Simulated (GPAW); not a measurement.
# Electron bands of PbSe

PbSe (space group Fmm2, No. 42), with a = 6.236 Å, b = 24.002 Å and c = 6.251 Å. The plot shows bands calculated in GPAW with the LDA functional (a plane-wave cutoff of 450 eV). Dots are the computed points. Zero is the top of the valence band.

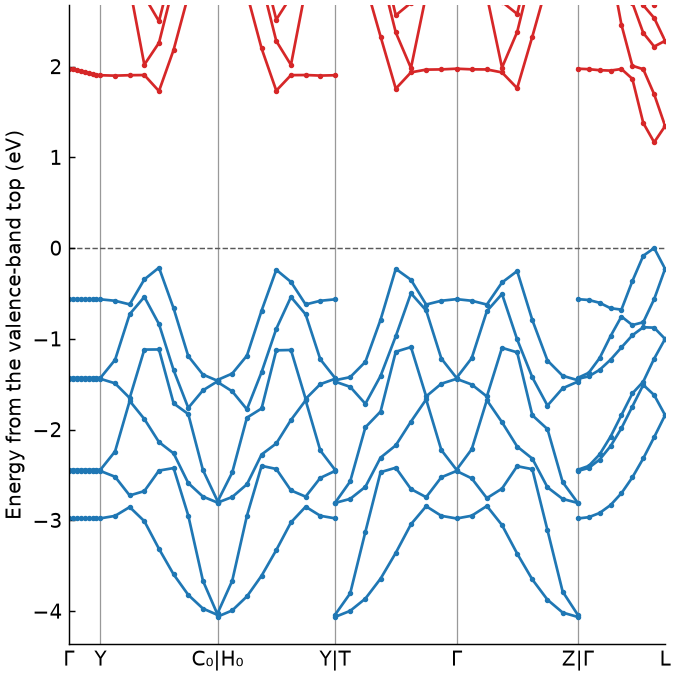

## Exercises

1. Where on the path does the valence band peak?
2. Where does the lowest empty state lie?
3. Is the gap on this path direct, and how large is it?

## Answers

1. Between L and Γ (about 12 % of the way from L).
2. Between L and Γ (about 12 % of the way from L).
3. Direct, 1.17 eV.

Gaps from LDA tend to fall short of measured ones, often by a third or more. The run leaves out spin–orbit coupling, which for Pb splits and shifts bands noticeably. This is not the usual form of PbSe, which has the space group Fm3̄m.

Measured cost of this study's runs, whether or not they are used above (GPAW, LDA, PbSe, 4 atoms, cutoff 450 eV), all on 4 MPI ranks of Intel Xeon 6975P-C (Granite Rapids), shared host:

| run | k-mesh | wall time |
| --- | --- | --- |
| SCF | 6×6×6 | 94 s |
| bands | – | 2.3 min |

Each time is that of one step. Some steps read the files of earlier runs, which need not all be listed here.
